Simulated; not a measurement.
## The substitutional impurity Ta_Ga in GaN (P6_3mc) at charge 0

Aim: the structure, spin and electronic states of Ta_Ga in GaN (P6_3mc) with charge 0. The model is a cell of 72 host atoms with 1 Ga taken out and 1 Ta put in.

Main program and level: unnamed code; plane-wave PAW DFT, r2SCAN; relaxation and single points of a defect supercell.

## Step 1: The starting structure

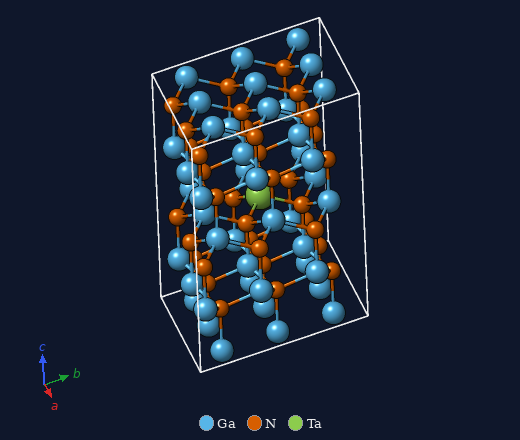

The starting structure, seen slightly off an axis (gallium blue, nitrogen orange, tantalum green). Some periodic images of atoms are drawn too.

The cell holds 72 atoms: 35 Ga, 36 N and 1 Ta. Cell: a = 9.550 Å, b = 9.550 Å, c = 10.368 Å, α = 90.0°, β = 90.0°, γ = 120.0°. It derives from GaN (space group P6_3mc). Nearest the centre at fractional (0.444, 0.556, 0.500): Ta34 at 0.00 Å, N11 at 1.95 Å, N43 at 1.95 Å, N35 at 1.95 Å, N40 at 1.95 Å, Ga9 at 3.18 Å, Ga13 at 3.18 Å, Ga41 at 3.18 Å.

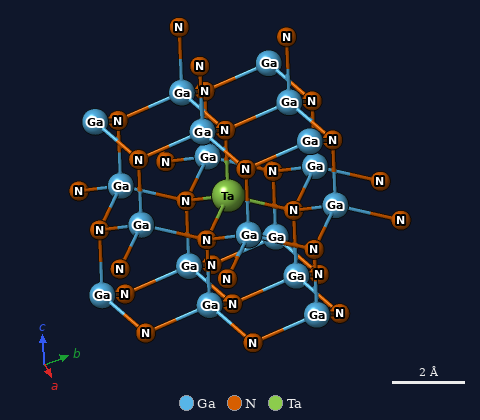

The atoms within 5 Å of the centre.

Structure file:

```xyz
72
Lattice="9.5498 0.0000 0.0000 -4.7749 8.2704 0.0000 0.0000 0.0000 10.3677" Properties=species:S:1:pos:R:3 pbc="T T T"
Ga    1.5916    0.9189    2.5873
Ga    0.0000    1.8379    5.1792
N     1.5916    0.9189    4.5405
N     0.0000    1.8379    1.9486
Ga    1.5916    0.9189    7.7711
Ga    0.0000    1.8379   10.3630
N     1.5916    0.9189    9.7243
N     0.0000    1.8379    7.1324
Ga    0.0000    3.6757    2.5873
Ga   -1.5916    4.5947    5.1792
N     0.0000    3.6757    4.5405
N    -1.5916    4.5947    1.9486
Ga    0.0000    3.6757    7.7711
Ga   -1.5916    4.5947   10.3630
N     0.0000    3.6757    9.7243
N    -1.5916    4.5947    7.1324
Ga   -1.5916    6.4325    2.5873
Ga   -3.1833    7.3515    5.1792
N    -1.5916    6.4325    4.5405
N    -3.1833    7.3515    1.9486
Ga   -1.5916    6.4325    7.7711
Ga   -3.1833    7.3515   10.3630
N    -1.5916    6.4325    9.7243
N    -3.1833    7.3515    7.1324
Ga    4.7749    0.9189    2.5873
Ga    3.1833    1.8379    5.1792
N     4.7749    0.9189    4.5405
N     3.1833    1.8379    1.9486
Ga    4.7749    0.9189    7.7711
Ga    3.1833    1.8379   10.3630
N     4.7749    0.9189    9.7243
N     3.1833    1.8379    7.1324
Ga    3.1833    3.6757    2.5873
Ta    1.5916    4.5947    5.1792
N     3.1833    3.6757    4.5405
N     1.5916    4.5947    1.9486
Ga    3.1833    3.6757    7.7711
Ga    1.5916    4.5947   10.3630
N     3.1833    3.6757    9.7243
N     1.5916    4.5947    7.1324
Ga    1.5916    6.4325    2.5873
Ga    0.0000    7.3515    5.1792
N     1.5916    6.4325    4.5405
N     0.0000    7.3515    1.9486
Ga    1.5916    6.4325    7.7711
Ga    0.0000    7.3515   10.3630
N     1.5916    6.4325    9.7243
N     0.0000    7.3515    7.1324
Ga    7.9582    0.9189    2.5873
Ga    6.3665    1.8379    5.1792
N     7.9582    0.9189    4.5405
N     6.3665    1.8379    1.9486
Ga    7.9582    0.9189    7.7711
Ga    6.3665    1.8379   10.3630
N     7.9582    0.9189    9.7243
N     6.3665    1.8379    7.1324
Ga    6.3665    3.6757    2.5873
Ga    4.7749    4.5947    5.1792
N     6.3665    3.6757    4.5405
N     4.7749    4.5947    1.9486
Ga    6.3665    3.6757    7.7711
Ga    4.7749    4.5947   10.3630
N     6.3665    3.6757    9.7243
N     4.7749    4.5947    7.1324
Ga    4.7749    6.4325    2.5873
Ga    3.1833    7.3515    5.1792
N     4.7749    6.4325    4.5405
N     3.1833    7.3515    1.9486
Ga    4.7749    6.4325    7.7711
Ga    3.1833    7.3515   10.3630
N     4.7749    6.4325    9.7243
N     3.1833    7.3515    7.1324
```

The host's dielectric constants go in as inputs: (5.83, 5.83, 6.02) for the electrons alone, (10.10, 10.10, 11.19) with the ions, computed on the host (DFPT, PBEsol, on the r2SCAN cell), and a cell off the functional's own equilibrium shifts the ionic part.

The cell's shortest repeat is 9.5 Å.

## Step 2: Relaxing the atoms, r2SCAN

Random displacements of about 0.05 Å break the site symmetry at the start, so that the relaxation can reach a distorted minimum if there is one. Forces are taken at one point at (¼, ¼, ¼).

q0.relax/input.yaml

```yaml
crystal:
  lattice:
    - [3.18327254, 0.0, 0.0]
    - [-1.59163627, 2.75679489, 0.0]
    - [0.0, 0.0, 5.18383161]
  atoms:
    - { symbol: Ga, position: [0.66666667, 0.33333333, 0.49910624] }
    - { symbol: Ga, position: [0.33333333, 0.66666667, 0.99910624] }
    - { symbol: "N", position: [0.66666667, 0.33333333, 0.87589376] }
    - { symbol: "N", position: [0.33333333, 0.66666667, 0.37589376] }
  supercell: [3, 3, 2]
  defects: [{ substitution: { at: 33, symbol: Ta } }]
basis:
  ecutwfc: 500
  xc_grid: 2
hamiltonian:
  xc: r2scan
  pseudopotentials: { kind: paw, paw: { folder: soft_1 } }
kpoints:
  mp_grid: { grid: [1, 1, 1], shift: [0.25, 0.25, 0.25] }
scf:
  occupations: { method: fixed }
  max_iter: 100
output:
  forces: true
  charged_corrections: { epsilon: [5.83, 5.83, 6.02], static_epsilon: [10.1, 10.1, 11.19] }
relax:
  f_tol: 0.02
  max_steps: 80
  random_displacement: { amplitude: 0.05, seed: 4933 }
checkpoint:
  write: "../q0.relax.run"
  compress: false
  write_wavefunctions: true
  write_every: 100000
```

Launch:

```bash
$ dft run input.yaml --threads 4 --pin off --max-ram 15073MiB --backend cpu --events-out ev --progress --plain --runs-dir out
```

Numbers of over 12 decimals in the logs are rounded to 6 here.

Output:

```text
[... repeated set-up lines and file paths are left out, and long positions are rounded to six places ...]
Engine: dft, aarch64-unknown-linux-gnu
Pseudopotentials: kind: paw
Pseudopotential: Ga, paw, valence charge 13, recommended cutoff 500 eV (meta_gga), soft_1/Ga.paw
Pseudopotential: N, paw, valence charge 5, recommended cutoff 500 eV (meta_gga), soft_1/N.paw
Pseudopotential: Ta, paw, valence charge 13, recommended cutoff 500 eV (meta_gga), soft_1/Ta.paw
Functional definition: r2SCAN
  parameter k0 = 0.174
  parameter k1 = 0.065
  parameter a1 = 4.9479
  exchange = r2scan_x(k0 = k0, k1 = k1, a1 = a1)
  correlation = r2scan_c
Crystal: 72 atoms, lattice volume = 818.845 Å³
Basis set: ecut = 500 eV, 20899 PW (Γ), exchange–correlation on 144×144×160 points (8 copies of the dense FFT grid, shifted against one another)
Bands: 396, of which v1, the nominal top of the filled ones, is band 324 counted from 1 (323 counted from 0)
Symmetry: 1 space group operations
k-points: 1
Non-local potential: Ga, projectors of the file, l = 0: 2, l = 1: 2, l = 2: 3, l = 3: 1
Non-local potential: N, projectors of the file, l = 0: 2, l = 1: 2, l = 2: 1
Non-local potential: Ta, projectors of the file, l = 0: 3, l = 1: 2, l = 2: 2, l = 3: 1
PAW form: soft (Blöchl's): semilocal exchange-correlation on the pseudo side does not see the compensation charge
PAW frozen core: Ga, regenerated for the run's functional (the file was generated under x = pbe(κ = 0.804, μ = 0.219515), c = pbe(β = 0.066725))
PAW frozen core: N, regenerated for the run's functional (the file was generated under x = pbe(κ = 0.804, μ = 0.219515), c = pbe(β = 0.066725))
PAW frozen core: Ta, regenerated for the run's functional (the file was generated under x = pbe(κ = 0.804, μ = 0.219515), c = pbe(β = 0.066725))
PAW one-centre angular grid: Ga, 590 points (default); XC on 160 Gauss nodes
PAW one-centre angular grid: N, 302 points (default); XC on 160 Gauss nodes
PAW one-centre angular grid: Ta, 590 points (default); XC on 160 Gauss nodes
Initial density: superposition of atomic densities (chi_scale 0.1, normalization cell, long waves kept (reshape's long-wave potential 0.15 eV rms))
Initial wavefunctions: pseudopotential atomic-orbital guess
Functional: x = r2scan, c = r2scan; τ floored in thin density (d = 2e-4 eV/Å³)
SCF iter   1: F=—  HF=-156518.442919 eV  |F-HF|=—  |Δ(HF+E_count)|=         —  Δρ=1.15e-1  dr2=9.18e1  dr2_τ=1.06e1  ethr=3.10e-3  ⟨swp⟩=4.0  Hψ=1056  notcnv=0  defer=68
preconditioner: auto → Resta (q_TF=auto, 2.624 Å⁻¹)  ε∞=4.5  [insulator: Δε(μ)=0.064 eV  Ē_g=17.565 eV  n_scr=236 (ndim 8)  ℏωp=32.8 eV  f_vac=0.000  ε∞_Penn≈4.5]
SCF iter   2: F=—  HF=-156499.455825 eV  |F-HF|=—  |Δ(HF+E_count)|=    1.90e1  Δρ=5.12e-2  dr2=1.23e1  dr2_τ=1.35e0  ethr=3.10e-3  ⟨swp⟩=3.0  Hψ=762  notcnv=0  defer=70
SCF iter   3: F=—  HF=-156500.882240 eV  |F-HF|=—  |Δ(HF+E_count)|=    1.43e0  Δρ=1.89e-2  dr2=2.23e0  dr2_τ=1.84e-1  ethr=1.90e-3  ⟨swp⟩=3.0  Hψ=654  notcnv=0  defer=70
SCF iter   4: F=—  HF=-156501.202302 eV  |F-HF|=—  |Δ(HF+E_count)|=   3.20e-1  Δρ=1.52e-2  dr2=5.91e0  dr2_τ=3.19e-1  ethr=3.44e-4  ⟨swp⟩=3.0  Hψ=661  notcnv=0  defer=70  recentre
SCF iter   5: F=—  HF=-156500.836797 eV  |F-HF|=—  |Δ(HF+E_count)|=   3.66e-1  Δρ=7.13e-3  dr2=6.84e-1  dr2_τ=6.35e-2  ethr=3.44e-4  ⟨swp⟩=3.0  Hψ=436  notcnv=0  defer=70
SCF iter   6: F=—  HF=-156500.824573 eV  |F-HF|=—  |Δ(HF+E_count)|=   1.22e-2  Δρ=2.94e-3  dr2=6.77e-2  dr2_τ=4.92e-3  ethr=1.06e-4  ⟨swp⟩=2.0  Hψ=334  notcnv=0  defer=70
SCF iter   7: F=—  HF=-156500.840146 eV  |F-HF|=—  |Δ(HF+E_count)|=   1.56e-2  Δρ=9.14e-4  dr2=7.17e-3  dr2_τ=9.24e-4  ethr=1.04e-5  ⟨swp⟩=2.0  Hψ=657  notcnv=0  defer=70
SCF iter   8: F=—  HF=-156500.840673 eV  |F-HF|=—  |Δ(HF+E_count)|=   5.27e-4  Δρ=7.69e-4  dr2=9.30e-3  dr2_τ=5.76e-4  ethr=1.11e-6  ⟨swp⟩=2.0  Hψ=722  notcnv=0  defer=70
SCF iter   9: F=—  HF=-156500.840500 eV  |F-HF|=—  |Δ(HF+E_count)|=   1.73e-4  Δρ=2.51e-4  dr2=4.46e-4  dr2_τ=1.23e-4  ethr=1.11e-6  ⟨swp⟩=2.0  Hψ=332  notcnv=0  defer=70
SCF iter  10: F=—  HF=-156500.840511 eV  |F-HF|=—  |Δ(HF+E_count)|=   1.18e-5  Δρ=9.92e-5  dr2=6.09e-5  dr2_τ=2.32e-6  ethr=6.88e-8  ⟨swp⟩=2.0  Hψ=654  notcnv=0  defer=70
SCF iter  11: F=—  HF=-156500.840529 eV  |F-HF|=—  |Δ(HF+E_count)|=   1.81e-5  Δρ=4.04e-5  dr2=1.49e-5  dr2_τ=7.13e-7  ethr=9.41e-9  ⟨swp⟩=2.0  Hψ=655  notcnv=0  defer=70
SCF iter  12: F=—  HF=-156500.840530 eV  |F-HF|=—  |Δ(HF+E_count)|=   9.12e-7  Δρ=5.76e-5  dr2=6.38e-5  dr2_τ=3.66e-6  ethr=1.54e-9  ⟨swp⟩=4.0  Hψ=1316  notcnv=0  recentre
SCF iter  13: F=-156500.840524 eV  HF=-156500.840529 eV  |F-HF|=4.64e-6  |Δ(HF+E_count)|=   1.64e-6  Δρ=1.96e-5  dr2=5.85e-6  dr2_τ=1.05e-7  ethr=1.54e-9  ⟨swp⟩=2.0  Hψ=1323  notcnv=0
SCF 1 converged in 13 iterations: F = -156500.840524 eV  dr2 = 5.85e-6
  greatest PAW one-centre occupation: 0.999 electrons in one spin orbital (limit 2), on the Ta atom at site 33 (counted from 0), in its partial waves of l = 0
relax step   1: F+E_penalty+E_count = -156500.84052406 eV  Δ(F+E_penalty+E_count) = +0.000e0 eV  max|allowed force component| = 2.268e0 eV/Å  Δτ_max = 0.0000 Å  (13 SCF iters, dr2 threshold 1.00e-5 eV, accepted)
[... the SCF cycles and remarks between the steps are left out from here to the last step ...]
relax step   2: F+E_penalty+E_count = -156502.61216473 eV  Δ(F+E_penalty+E_count) = -1.772e0 eV  max|allowed force component| = 7.455e-1 eV/Å  Δτ_max = 0.0985 Å  (8 SCF iters, dr2 threshold 1.00e-4 eV, accepted)
relax step   3: F+E_penalty+E_count = -156503.09914754 eV  Δ(F+E_penalty+E_count) = -4.870e-1 eV  max|allowed force component| = 5.564e-1 eV/Å  Δτ_max = 0.2000 Å  (8 SCF iters, dr2 threshold 3.47e-5 eV, accepted)
relax step   4: F+E_penalty+E_count = -156503.18293850 eV  Δ(F+E_penalty+E_count) = -8.379e-2 eV  max|allowed force component| = 3.503e-1 eV/Å  Δτ_max = 0.0433 Å  (7 SCF iters, dr2 threshold 3.34e-5 eV, accepted)
relax step   5: F+E_penalty+E_count = -156503.07276526 eV  Δ(F+E_penalty+E_count) = +1.102e-1 eV  max|allowed force component| = 1.570e0 eV/Å  Δτ_max = 0.1548 Å  (7 SCF iters, dr2 threshold 4.86e-5 eV, rejected (line search))
relax step   6: F+E_penalty+E_count = -156503.20156230 eV  Δ(F+E_penalty+E_count) = -1.862e-2 eV  max|allowed force component| = 2.516e-1 eV/Å  Δτ_max = 0.0343 Å  (9 SCF iters, accepted)
relax step   7: F+E_penalty+E_count = -156503.20152338 eV  Δ(F+E_penalty+E_count) = +3.892e-5 eV  max|allowed force component| = 7.886e-1 eV/Å  Δτ_max = 0.1000 Å  (7 SCF iters, dr2 threshold 2.51e-5 eV, rejected (line search))
relax step   8: F+E_penalty+E_count = -156503.21614733 eV  Δ(F+E_penalty+E_count) = -1.459e-2 eV  max|allowed force component| = 3.763e-1 eV/Å  Δτ_max = 0.0484 Å  (9 SCF iters, accepted)
relax step   9: F+E_penalty+E_count = -156503.23940214 eV  Δ(F+E_penalty+E_count) = -2.325e-2 eV  max|allowed force component| = 5.592e-1 eV/Å  Δτ_max = 0.0484 Å  (6 SCF iters, dr2 threshold 7.31e-5 eV, accepted)
relax step  10: F+E_penalty+E_count = -156503.27450611 eV  Δ(F+E_penalty+E_count) = -3.510e-2 eV  max|allowed force component| = 5.370e-1 eV/Å  Δτ_max = 0.0731 Å  (6 SCF iters, dr2 threshold 1.00e-4 eV, accepted)
relax step  11: F+E_penalty+E_count = -156503.32710375 eV  Δ(F+E_penalty+E_count) = -5.260e-2 eV  max|allowed force component| = 5.594e-1 eV/Å  Δτ_max = 0.1102 Å  (6 SCF iters, dr2 threshold 1.00e-4 eV, accepted)
relax step  12: F+E_penalty+E_count = -156503.36544876 eV  Δ(F+E_penalty+E_count) = -3.835e-2 eV  max|allowed force component| = 4.240e-1 eV/Å  Δτ_max = 0.0577 Å  (5 SCF iters, dr2 threshold 1.00e-4 eV, accepted)
relax step  13: F+E_penalty+E_count = -156503.37995339 eV  Δ(F+E_penalty+E_count) = -1.450e-2 eV  max|allowed force component| = 2.126e-1 eV/Å  Δτ_max = 0.0289 Å  (5 SCF iters, dr2 threshold 1.00e-4 eV, accepted)
relax step  14: F+E_penalty+E_count = -156503.38502637 eV  Δ(F+E_penalty+E_count) = -5.073e-3 eV  max|allowed force component| = 7.974e-2 eV/Å  Δτ_max = 0.0159 Å  (5 SCF iters, dr2 threshold 1.14e-5 eV, accepted)
relax step  15: F+E_penalty+E_count = -156503.38680811 eV  Δ(F+E_penalty+E_count) = -1.782e-3 eV  max|allowed force component| = 3.313e-2 eV/Å  Δτ_max = 0.0115 Å  (6 SCF iters, dr2 threshold 8.95e-7 eV, accepted)
SCF iter   1: F=—  HF=-156503.386016 eV  |F-HF|=—  |Δ(HF+E_count)|=         —  Δρ=5.14e-4  dr2=1.17e-3  dr2_τ=2.70e-3  ethr=3.84e-6  ⟨swp⟩=4.0  Hψ=887  notcnv=0  defer=70
SCF iter   2: F=—  HF=-156503.386641 eV  |F-HF|=—  |Δ(HF+E_count)|=   6.26e-4  Δρ=2.59e-4  dr2=2.13e-4  dr2_τ=1.96e-5  ethr=1.80e-7  ⟨swp⟩=2.0  Hψ=758  notcnv=0  defer=70
SCF iter   3: F=—  HF=-156503.386655 eV  |F-HF|=—  |Δ(HF+E_count)|=   1.38e-5  Δρ=9.65e-5  dr2=6.54e-5  dr2_τ=9.02e-6  ethr=3.29e-8  ⟨swp⟩=2.0  Hψ=653  notcnv=0  defer=66
SCF iter   4: F=—  HF=-156503.387202 eV  |F-HF|=—  |Δ(HF+E_count)|=   5.47e-4  Δρ=2.49e-5  dr2=4.17e-6  dr2_τ=4.79e-7  ethr=1.01e-8  ⟨swp⟩=2.0  Hψ=654  notcnv=0  defer=66
SCF iter   5: F=—  HF=-156503.387203 eV  |F-HF|=—  |Δ(HF+E_count)|=   1.44e-6  Δρ=1.12e-5  dr2=9.67e-7  dr2_τ=1.33e-7  ethr=6.43e-10  ⟨swp⟩=2.0  Hψ=654  notcnv=0  defer=66
SCF iter   6: F=-156503.387203 eV  HF=-156503.387203 eV  |F-HF|=2.88e-9  |Δ(HF+E_count)|=   8.29e-9  Δρ=2.79e-6  dr2=6.39e-8  dr2_τ=7.87e-9  ethr=1.54e-11  ⟨swp⟩=2.0  Hψ=1377  notcnv=0
SCF 16 converged in 6 iterations: F = -156503.387203 eV  dr2 = 6.39e-8
relax step  16: F+E_penalty+E_count = -156503.38720347 eV  Δ(F+E_penalty+E_count) = -3.954e-4 eV  max|allowed force component| = 1.150e-2 eV/Å  Δτ_max = 0.0042 Å  (6 SCF iters, accepted)
NSCF: frozen V_eff on 1 k-points
the band table was solved once a step of the walk had ended and its energy, with any forces and stress, was formed, with the checks that follow a solve (1512 applications of the Hamiltonian). They found nothing against the state; [...]
iter 1 solved again at ethr=9.85e-12 eV; its pass at ethr=3.10e-3 eV (dr2=6.38e-8 eV) is discarded
SCF iter   1: F=—  HF=-156503.387203 eV  |F-HF|=—  |Δ(HF+E_count)|=         —  Δρ=2.80e-6  dr2=6.40e-8  dr2_τ=7.88e-9  ethr=9.85e-12  ⟨swp⟩=1.0  Hψ=1101  notcnv=0
SCF iter   2: F=-156503.387203 eV  HF=-156503.387203 eV  |F-HF|=1.16e-8  |Δ(HF+E_count)|=   1.20e-8  Δρ=1.56e-6  dr2=1.97e-8  dr2_τ=1.05e-9  ethr=9.85e-12  ⟨swp⟩=3.0  Hψ=1048  notcnv=0
SCF 17 converged in 2 iterations: F = -156503.387203 eV  dr2 = 1.97e-8
NSCF: frozen V_eff on 1 k-points
the band table was solved once a step of the walk had ended and its energy, with any forces and stress, was formed, with the checks that follow a solve (1115 applications of the Hamiltonian). They found nothing against the state; [...]
SCF converged after 2 iterations
Free energy (F): -156503.387203 eV
Harris-Foulkes:  -156503.387203 eV  (|F-HF|=1.16e-8)
Internal energy: -156503.387203 eV  (E = F + TS)
E sigma→0 (E₀):  -156503.387203 eV
Fermi energy:    12.739376 eV
--- Per-component energies (eV) ---
  E_band       = -617.624180
  E_kinetic    = 8949.540441
  E_local      = -50332.127846  (includes V_loc(G=0)·N_el)
  E_nonlocal   = -1829.956672
  E_hartree    = 31754.354521
  E_xc         = -4422.906518
  E_vxc        = -5248.545333  (∫ρ·V_xc dr)
  E_paw        = -83413.140970  (= ΣΔE_a)
  E_vpaw       = -15950.217914  (= ΣTr[D̂ρ^β])
  E_aug_tail   = 0.000954  (compensation charges beyond the density's cutoff)
  E_vtau       = 284.973342  (kinetic-family band-sum trace: ∫τ·v_τ [+ j·A + Jᵃ·Aᵃ] dr)
  E_ewald      = -57184.472956
  E_core_change = -24.678157  (= ΣΔE_core)
  E_smearing   = -0.000000  (= −TS)
  E_closure    = -0.000000  (closes the sum)
  Σ components = -156503.387203   (vs F -156503.387203, Δ=0.00e0)
--- Forces (eV/Å), atoms counted from 1 ---
  atom   1  Ga     0.00173983    -0.00002796    -0.00002940
  atom   2  Ga     0.00264814    -0.00379127     0.00302030
  [... 6 atoms left out ...]
  atom   9  Ga    -0.00139084    -0.00296880    -0.00822890
  [... 1 atom left out ...]
  atom  11  N      0.00168836     0.00246508     0.00701317
  [... 1 atom left out ...]
  atom  13  Ga     0.00713910     0.00452878    -0.00065282
  [... 19 atoms left out ...]
  atom  33  Ga     0.00005338    -0.00480137     0.00384541
  atom  34  Ta    -0.00279970    -0.00256087     0.00386453
  atom  35  N      0.00418248    -0.00636959    -0.01147172
  [... 4 atoms left out ...]
  atom  40  N     -0.00537917    -0.00152995    -0.00189110
  atom  41  Ga    -0.00180598     0.00516617     0.00426337
  [... 1 atom left out ...]
  atom  43  N      0.00486252     0.00727273    -0.00700906
  [... 1 atom left out ...]
  atom  45  Ga    -0.00297996     0.00109090    -0.00054877
  [... 27 atoms left out ...]
  max |Σ_I F_I| component: 6.96e-4 eV/Å
--- Band table (eV) ---
  k-point 0: bands = ["-58.4107", "-24.8057", "-24.4245", "-24.0874", [... 388 left out ...] "18.7106", "18.7618", "18.8199", "18.8880"]
--- Relaxed structure (16 steps of the walk, 14 accepted, 0 SCFs on fresh bases) ---
  F+E_penalty+E_count = -156503.38720347 eV   max|allowed force component| = 1.150e-2 eV/Å
  atoms:
    - { symbol: Ga, position: [0.221081, 0.110644, 0.250471] }
    - { symbol: Ga, position: [0.106100, 0.220705, 0.503225] }
    [... 6 atoms left out ...]
    - { symbol: Ga, position: [0.220982, 0.444240, 0.255713] }
    [... 1 atom left out ...]
    - { symbol: N, position: [0.216640, 0.444116, 0.446214] }
    [... 1 atom left out ...]
    - { symbol: Ga, position: [0.218121, 0.442259, 0.750790] }
    [... 19 atoms left out ...]
    - { symbol: Ga, position: [0.555747, 0.439849, 0.237353] }
    - { symbol: Ta, position: [0.473028, 0.567324, 0.483458] }
    - { symbol: N, position: [0.557014, 0.431502, 0.424560] }
    [... 4 atoms left out ...]
    - { symbol: N, position: [0.436736, 0.550864, 0.687799] }
    - { symbol: Ga, position: [0.556221, 0.782497, 0.238054] }
    [... 1 atom left out ...]
    - { symbol: N, position: [0.556997, 0.789895, 0.425267] }
    [... 1 atom left out ...]
    - { symbol: Ga, position: [0.555181, 0.774210, 0.749144] }
    [... 27 atoms left out ...]
```

The job ended after 8.6 min (4 threads of Arm Neoverse V1, shared host; peak memory 2.8 GiB).

(Continued in part 2 of 2.)

[Logs are printed without paths, hosts, clocks, repeated set-up lines and the standing remarks that a program may print on its own settings, such as how far it seeks lower states.]

[Hosts, paths, dates, database ids (printed as entryN), source tags and the programs' standing remarks are cut or masked in the printed files.]

[A defect's name tells the site on which it was built; relaxed atoms can leave that site.]

[For some hosts the program warned that the k-mesh of the response run may be too coarse for force constants and the static dielectric constant; such warnings are not shown here.]
